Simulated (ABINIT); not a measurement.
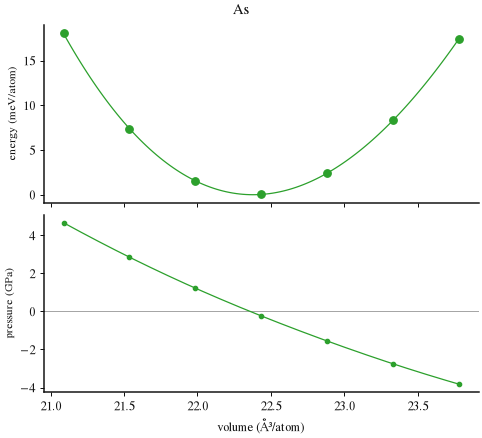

Figure. Energy and pressure against volume for As, space group Cmce (No. 64).

A third-order Birch–Murnaghan fit gives V0 = 22.38 Å³/atom, B0 = 70.3 GPa and B′ = 4.0. The energy is 18.04 meV/atom at volume 21.09 Å³/atom and 17.41 meV/atom at 23.78 Å³/atom; the lowest computed point is at volume 22.43 Å³/atom (0.06 meV/atom), in a single well. The pressure falls from 4.67 GPa at volume 21.09 Å³/atom to −3.82 GPa at 23.78 Å³/atom, and changes sign near 22.36 Å³/atom.

Calculation (ABINIT 10.8.3): plane-wave DFT, no spin polarisation; energies at scaled volumes of the given cell, shape and fractions fixed, counted from the fit's minimum, third-order Birch-Murnaghan fit. Level: PBEsol.

k mesh 8×8×6; occupations Fermi–Dirac; smearing width 0.05 eV; potentials JTH PAW PBE v2.0; wave cutoff 408.2 eV; program settings ecut fine grid 816.342 eV.

Cell as given: a = 5.795 Å, b = 5.795 Å, c = 4.470 Å, α = 90.00°, β = 90.00°, γ = 143.29°; 4 atoms.

Keep in mind: pressures at fixed basis lie under the slope of the energies; shape and atomic fractions are frozen while scaling, which makes layered, chain and framework solids too stiff.

Input file:
```
# Datasets: one volume each
ndtset 7
scalecart1 3*0.9795861087
scalecart2 3*0.9864848297
scalecart3 3*0.9932883884
scalecart4 3*1.0000000000
scalecart5 3*1.0066227096
scalecart6 3*1.0131594038
scalecart7 3*1.0196128224

# Pseudopotentials
pp_dirpath "./"
pseudos "As.GGA_PBE-JTH.xml"

# Structure
acell 10.9507346227 10.9507346227 8.4470757771
rprim
     0.3149332256    -0.9491138306     0.0000000000
     0.3149332256     0.9491138306     0.0000000000
     0.0000000000     0.0000000000     1.0000000000
ntypat 1
znucl 33
natom 4
typat 1 1 1 1
xred
     0.3900000000     0.6100000000     0.5600000000
     0.8900000000     0.1100000000     0.9400000000
     0.6100000000     0.3900000000     0.4400000000
     0.1100000000     0.8900000000     0.0600000000
chkprim 0
chksymtnons 0
tolsym 1.0e-6

# Plane-wave basis
ecut 15.0
pawecutdg 30.0
pawxcdev 0

# k points
kptopt 1
ngkpt 8 8 6
nshiftk 1
shiftk 0.0 0.0 0.0

# Exchange and correlation
ixc -116133

# Bands and occupations
nband 36
occopt 3
tsmear 0.00183747

# SCF cycle
nstep 100
tolvrs 1.0e-9

# Output
iomode 3
prtwf 0
prtden 0
prteig 0
prtebands 0
enunit 2
```

Run as:
```bash
mpirun --bind-to none -np 4 abinit run.abi > log 2>&1
```

Time and hardware: the PBEsol equation of state behind this (4 atoms in its input) took 4.9 min of wall time on 4 MPI ranks of Intel Xeon 6975P-C (Granite Rapids). The host was shared with other jobs.
